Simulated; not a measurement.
Single-point calculation, with input and output: Cr2N (part 1 of 2)

Cr2N (9 atoms in the cell), computed with DFT PBEsol, scalar-relativistic, plane waves, PAW, spin-polarised.

The structure derives from an entry of the Crystallography Open Database. Figures and captions count atoms from 1; the log counts them from 0 in places.

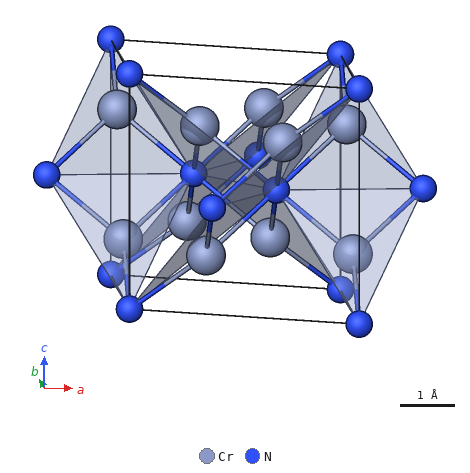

The input geometry (polyhedral view of the cell of the calculation, seen at an oblique angle; polyhedra are completed across the faces of the cell). An atom can appear more than once, as a periodic image.

Input file:
```yaml
crystal:
  lattice:
    - [4.81103, 0.0, 0.0]
    - [-2.405515, 4.1664741984, 0.0]
    - [0.0, 0.0, 4.47738]
  atoms:
    - { symbol: Cr, position: [0.33305, 0.0, 0.2491], spin: 3.0 }
    - { symbol: Cr, position: [0.0, 0.33305, 0.2491], spin: 3.0 }
    - { symbol: Cr, position: [0.66695, 0.66695, 0.2491], spin: 3.0 }
    - { symbol: Cr, position: [0.0, 0.66695, 0.7509], spin: 3.0 }
    - { symbol: Cr, position: [0.66695, 0.0, 0.7509], spin: 3.0 }
    - { symbol: Cr, position: [0.33305, 0.33305, 0.7509], spin: 3.0 }
    - { symbol: "N", position: [0.3333333333, 0.6666666667, 0.5] }
    - { symbol: "N", position: [0.6666666667, 0.3333333333, 0.5] }
    - { symbol: "N", position: [0.0, 0.0, 0.0] }
basis:
  ecutwfc: 420
kpoints:
  mp_grid: { grid: [6, 6, 4] }
hamiltonian:
  xc: pbesol
scf:
  occupations: { method: gaussian, width: 0.1 }
  lower_state_search: "off"
output:
  forces: true
  stress: true
  eigenvalues: true
  populations: true
magnetization:
  spin_polarized: true
```

Hardware: 2 threads of Intel Xeon @ 2.50GHz (Skylake/Cascade Lake), 192 GiB of memory available, shared host.

Launch command:
```bash
dft run input.yaml --threads 2 --pin off --max-ram 5120MiB --backend cpu --events-out ev --progress --plain --runs-dir out
```

The program's output:
```
Engine: dft, x86_64-unknown-linux-gnu
Pseudopotentials: kind: paw
Pseudopotential: Cr, paw, valence charge 14, recommended cutoff 420 eV (normal), Cr.paw
Pseudopotential: N, paw, valence charge 5, recommended cutoff 420 eV (normal), N.paw
Functional definition: PBEsol
  exchange = pbesol_x
  correlation = pbesol_c
Crystal: 9 atoms, lattice volume = 89.749 Å³
Basis set: ecut = 420 eV, 1707 PW (Γ), exchange–correlation on 72×72×60 points (8 copies of the dense FFT grid, shifted against one another)
Bands: 71, of which v1, the nominal top of the filled ones, is band 50 counted from 1 (49 counted from 0)
Symmetry: 12 space group operations
Space group: P-31m (ITA 162), of the structure as read, at distance tolerance 4.5e-5 Å
Magnetic group: BNS 162.73 (UNI 1303), of the structure as read, at distance tolerance 4.5e-5 Å
k-points: 24 of 144
Non-local potential: Cr, projectors of the file, l = 0: 3, l = 1: 2, l = 2: 3, l = 3: 1
Non-local potential: N, projectors of the file, l = 0: 2, l = 1: 2, l = 2: 1
PAW form: soft (Blöchl's): semilocal exchange-correlation on the pseudo side does not see the compensation charge
PAW frozen core: Cr, regenerated for the run's functional, and the local potential with it (the file was generated under x = pbe(κ = 0.804, μ = 0.2195149727645171), c = pbe(β = 0.06672455060314922))
PAW frozen core: N, regenerated for the run's functional, and the local potential with it (the file was generated under x = pbe(κ = 0.804, μ = 0.2195149727645171), c = pbe(β = 0.06672455060314922))
PAW one-centre angular grid: Cr, 590 points (default); XC on 64 Gauss nodes
PAW one-centre angular grid: N, 110 points (default); XC on 64 Gauss nodes
Initial density: superposition of atomic densities (chi_scale 0.1, normalization cell, long waves kept (reshape's long-wave potential 0.03 eV rms))
Starting moments: Σ|m| = 18 μB on 6 of 9 sites
Initial wavefunctions: pseudopotential atomic-orbital guess
Functional: x = pbesol(κ = 0.804, μ = 0.12345679012345678), c = pbesol(β = 0.046)
SCF iter   1: F=—  HF=-21238.595565 eV  |F-HF|=—  |Δ(HF+E_count)|=         —  Δρ=1.88e-1 (↑1.88e-1 ↓6.49e-2)  dr2=3.00e1  dr2_m=8.98e0  M=8.009 μB ∫|m|=8.574 μB  β_m=0.30  ethr=3.10e-3  ⟨swp⟩=5.1  Hψ=10126  notcnv=0  defer=1
preconditioner: auto → Kerker (q_TF=auto, 2.773 Å⁻¹)  [metal: Δε(μ)=0.011 eV  Ē_g=9.037 eV  σ=0.100 eV  W_gap=0.06  n_scr=26 (ndim 8)  ℏωp=28.0 eV  f_vac=0.000  D(μ)=8.14/eV (n_scr^D=94)]
spin=Collinear: Kerker preconditioning applied to the charge; magnetization (m = ρ↑ − ρ↓) channel mixes plain (no charge-response kernel on spin).
SCF iter   2: F=—  HF=-21233.416469 eV  |F-HF|=—  |Δ(HF+E_count)|=    5.18e0  Δρ=1.15e-1 (↑1.15e-1 ↓6.39e-2)  dr2=4.97e0  dr2_m=5.99e0  M=8.928 μB ∫|m|=9.678 μB  β_m=0.30  ethr=3.10e-3  ⟨swp⟩=2.6  Hψ=6872  notcnv=0  defer=413
Mixer restart at iter 2: flushing history
spin-set hold released at iteration 2 (the charge has settled, or the pull on large starting moments outlasts its swing): the magnetisation degrees of freedom join the quasi-Newton model from the next iteration; the mixer history was flushed
SCF iter   3: F=—  HF=-21233.637054 eV  |F-HF|=—  |Δ(HF+E_count)|=   2.21e-1  Δρ=7.99e-2 (↑7.99e-2 ↓5.52e-2)  dr2=1.74e0  dr2_m=3.47e0  M=8.413 μB ∫|m|=9.144 μB  β_m=0.65  ethr=3.10e-3  ⟨swp⟩=2.2  Hψ=4473  notcnv=0  defer=383
SCF iter   4: F=—  HF=-21234.763866 eV  |F-HF|=—  |Δ(HF+E_count)|=    1.13e0  Δρ=4.63e-2 (↑4.63e-2 ↓2.02e-2)  dr2=9.37e-1  dr2_m=8.21e-1  M=5.982 μB ∫|m|=6.551 μB  β_m=0.66  ethr=1.76e-3  ⟨swp⟩=2.1  Hψ=5040  notcnv=0  defer=381
SCF iter   5: F=—  HF=-21234.857485 eV  |F-HF|=—  |Δ(HF+E_count)|=   9.36e-2  Δρ=1.73e-2 (↑9.11e-3 ↓1.73e-2)  dr2=7.74e-2  dr2_m=1.36e-1  M=4.610 μB ∫|m|=5.035 μB  β_m=0.83  ethr=9.46e-4  ⟨swp⟩=2.7  Hψ=5620  notcnv=0  defer=437
SCF iter   6: F=—  HF=-21234.964611 eV  |F-HF|=—  |Δ(HF+E_count)|=   1.07e-1  Δρ=8.16e-3 (↑8.16e-3 ↓3.51e-3)  dr2=3.63e-2  dr2_m=1.88e-2  M=2.670 μB ∫|m|=2.829 μB  β_m=0.92  ethr=7.82e-5  ⟨swp⟩=2.0  Hψ=5466  notcnv=0  defer=441
SCF iter   7: F=—  HF=-21234.978798 eV  |F-HF|=—  |Δ(HF+E_count)|=   1.42e-2  Δρ=4.44e-3 (↑4.44e-3 ↓2.82e-3)  dr2=7.35e-3  dr2_m=9.16e-3  M=2.313 μB ∫|m|=2.433 μB  β_m=0.96  ethr=3.67e-5  ⟨swp⟩=2.4  Hψ=5266  notcnv=0  defer=476
SCF iter   8: F=—  HF=-21234.986887 eV  |F-HF|=—  |Δ(HF+E_count)|=   8.09e-3  Δρ=2.57e-3 (↑2.57e-3 ↓2.33e-3)  dr2=1.82e-3  dr2_m=4.47e-3  M=1.838 μB ∫|m|=1.924 μB  β_m=0.95  ethr=7.43e-6  ⟨swp⟩=2.4  Hψ=4996  notcnv=0  defer=476
SCF iter   9: F=—  HF=-21234.993382 eV  |F-HF|=—  |Δ(HF+E_count)|=   6.50e-3  Δρ=1.81e-3 (↑1.34e-3 ↓1.81e-3)  dr2=6.50e-4  dr2_m=1.89e-3  M=1.294 μB ∫|m|=1.347 μB  β_m=0.49  ethr=1.84e-6  ⟨swp⟩=2.0  Hψ=4797  notcnv=0  defer=476
SCF iter  10: F=—  HF=-21234.997838 eV  |F-HF|=—  |Δ(HF+E_count)|=   4.46e-3  Δρ=9.90e-4 (↑6.72e-4 ↓9.90e-4)  dr2=2.00e-4  dr2_m=5.31e-4  M=0.747 μB ∫|m|=0.779 μB  β_m=0.86  ethr=6.56e-7  ⟨swp⟩=2.0  Hψ=5480  notcnv=0  defer=476
SCF iter  11: F=—  HF=-21234.999987 eV  |F-HF|=—  |Δ(HF+E_count)|=   2.15e-3  Δρ=4.19e-4 (↑4.19e-4 ↓4.06e-4)  dr2=1.26e-4  dr2_m=7.65e-5  M=0.042 μB ∫|m|=0.047 μB  β_m=0.93  ethr=2.02e-7  ⟨swp⟩=3.0  Hψ=6468  notcnv=0  defer=476
SCF iter  12: F=—  HF=-21235.000021 eV  |F-HF|=—  |Δ(HF+E_count)|=   3.31e-5  Δρ=2.24e-4 (↑2.24e-4 ↓1.26e-4)  dr2=2.45e-5  dr2_m=1.85e-5  M=0.137 μB ∫|m|=0.143 μB  β_m=0.96  ethr=1.27e-7  ⟨swp⟩=2.0  Hψ=4928  notcnv=0  defer=476
SCF iter  13: F=—  HF=-21235.000093 eV  |F-HF|=—  |Δ(HF+E_count)|=   7.21e-5  Δρ=1.40e-4 (↑1.03e-4 ↓1.40e-4)  dr2=2.83e-5  dr2_m=3.13e-6  M=0.047 μB ∫|m|=0.049 μB  β_m=0.85  ethr=2.48e-8  ⟨swp⟩=2.1  Hψ=5510  notcnv=0  defer=476
SCF iter  14: F=—  HF=-21235.000093 eV  |F-HF|=—  |Δ(HF+E_count)|=   6.79e-7  Δρ=4.99e-5 (↑4.99e-5 ↓4.90e-5)  dr2=2.99e-6  dr2_m=7.68e-7  M=0.015 μB ∫|m|=0.016 μB  β_m=0.92  ethr=2.48e-8  ⟨swp⟩=2.4  Hψ=4780  notcnv=0  defer=476
SCF iter  15: F=—  HF=-21235.000094 eV  |F-HF|=—  |Δ(HF+E_count)|=   7.82e-7  Δρ=1.82e-5 (↑1.64e-5 ↓1.82e-5)  dr2=5.73e-7  dr2_m=7.64e-8  M=0.004 μB ∫|m|=0.004 μB  β_m=0.96  ethr=3.02e-9  ⟨swp⟩=2.4  Hψ=5117  notcnv=0  defer=476
iter 16 did not close the SCF: its close was put off for a magnetic moment that had not settled (scf_convergence_deferred on its scf_iter line)
SCF iter  16: F=-21235.000094 eV  HF=-21235.000094 eV  |F-HF|=2.01e-8  |Δ(HF+E_count)|=   2.33e-8  Δρ=3.43e-6 (↑3.42e-6 ↓3.43e-6)  dr2=2.16e-8  dr2_m=2.91e-9  M=-0.001 μB ∫|m|=0.001 μB  β_m=0.93  ethr=1.01e-10  ⟨swp⟩=8.1  Hψ=15034  notcnv=0
iter 17 did not close the SCF: its close was put off for a magnetic moment that had not settled (scf_convergence_deferred on its scf_iter line)
SCF iter  17: F=-21235.000094 eV  HF=-21235.000094 eV  |F-HF|=1.36e-9  |Δ(HF+E_count)|=  4.37e-10  Δρ=1.29e-6 (↑1.24e-6 ↓1.29e-6)  dr2=2.23e-9  dr2_m=6.14e-10  M=-0.000 μB ∫|m|=0.000 μB  β_m=0.95  ethr=2.18e-11  ⟨swp⟩=1.0  Hψ=8659  notcnv=0
iter 18 did not close the SCF: its close was put off for a magnetic moment that had not settled (scf_convergence_deferred on its scf_iter line)
SCF iter  18: F=-21235.000094 eV  HF=-21235.000094 eV  |F-HF|=3.13e-10  |Δ(HF+E_count)|=   1.17e-9  Δρ=5.54e-7 (↑5.54e-7 ↓5.43e-7)  dr2=4.58e-10  dr2_m=1.08e-10  M=-0.000 μB ∫|m|=0.000 μB  β_m=0.95  ethr=2.25e-12  ⟨swp⟩=1.0  Hψ=8759  notcnv=0
SCF iter  19: F=-21235.000094 eV  HF=-21235.000094 eV  |F-HF|=2.91e-11  |Δ(HF+E_count)|=  1.82e-10  Δρ=1.83e-7 (↑1.83e-7 ↓1.75e-7)  dr2=4.55e-11  dr2_m=1.33e-11  M=-0.000 μB ∫|m|=0.000 μB  ethr=1.00e-12  ⟨swp⟩=1.0  Hψ=7688  notcnv=0
WARN: the starting moments were not kept: the SCF closed with an absolute magnetisation of 3.4e-5 μB, where they sum to 18 μB in size (6 sites). That is at most 0.1 of that sum. Measured as dr2_m measures the in/out step, that magnetisation stands 2.0e-10 eV from none, at or under the dr2_threshold of 1.0e-7 eV: it is no larger than a step whose dr2_m would equal this threshold. The system may hold no moment; this SCF shows only that its start led to no more than that. To try another start: raise the starting moments (crystal.atoms[].spin, magnetization.per_species, magnetization.initial_magnetization, or on a non-collinear deck that types none of these the spinor_matrix: blocks that start its atoms; where the total moment is fixed, keep their sum and leave initial_magnetization as it is; typed ones take the place of any that the run laid by itself, positive ones on a crystal's lanthanoids without a Hubbard term where scf.initial_density.shell_occupations: [] is typed) or, if the notice of its spin-set hold's release reads "site moments contracting" or "site moments show no strong build", lengthen the hold (scf.mixing.spin_hold: { on: { confirm: 4 } }). Each may lead to a state that holds a moment. A second SCF, from the converged charge density, with the starting moments and any scf.initial_density.shell_occupations laid on it anew, would have followed, and was not run: the deck does not ask for one (magnetization.retry_lost_moments is false, the default). To let it run, set magnetization.retry_lost_moments: true and run the deck again, where that key's refused combinations let it; where memory then withholds it, that run's warning says so.
SCF 1 converged in 19 iterations: F = -21235.000094 eV  dr2 = 4.55e-11
  greatest PAW one-centre occupation: 1.000 electrons in one spin orbital (limit 2), on the Cr atom at site 5 (counted from 0), in its partial waves of l = 0
```

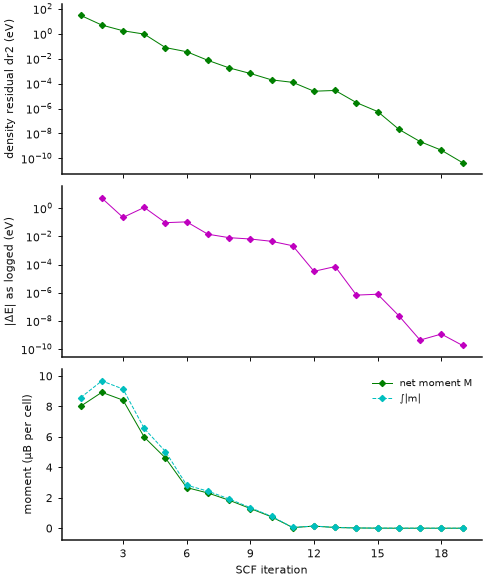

Convergence of the self-consistent field: density residual dr2, size of the energy change and magnetic moment against the SCF iteration. The residual falls almost steadily, with no more than small rises. The net moment goes from 8.0 to 0.0 μB per cell, and ∫|m| falls to zero.

```
SCF converged after 19 iterations
Magnetization: -0.0000 μB (49.5000 up, 49.5000 down)
Absolute magnetization: 0.0000 μB (∫|ρ↑−ρ↓|, with the PAW one-centre terms)
Spin contamination: 0.0000 ħ² per cell (⟨S²⟩ above its minimum at these occupations)
Per-site moments (μB) at R_I (Å): [(-4.481248118334413e-6, 0.8053091437675979), (-4.481248118228663e-6, 0.8053091437675979), (-4.481248118152921e-6, 0.8053091437675979), (-4.481248118234692e-6, 0.8053091437675979), (-4.481248118330503e-6, 0.8053091437675979), (-4.481248118218603e-6, 0.805309143767598), (-3.65343917744103e-7, 0.8079038974440366), (-3.653439179510121e-7, 0.8079038974440366), (-7.61324166927669e-8, 0.8053091437675979)]
Free energy (F): -21235.000094 eV
Harris-Foulkes:  -21235.000094 eV  (|F-HF|=2.91e-11)
Internal energy: -21234.940942 eV  (E = F + TS)
E sigma→0 (E₀):  -21234.970518 eV
Entropy (-TS):   -0.059152 eV (-6.572 meV/atom)
Fermi energy:    17.651977 eV
```
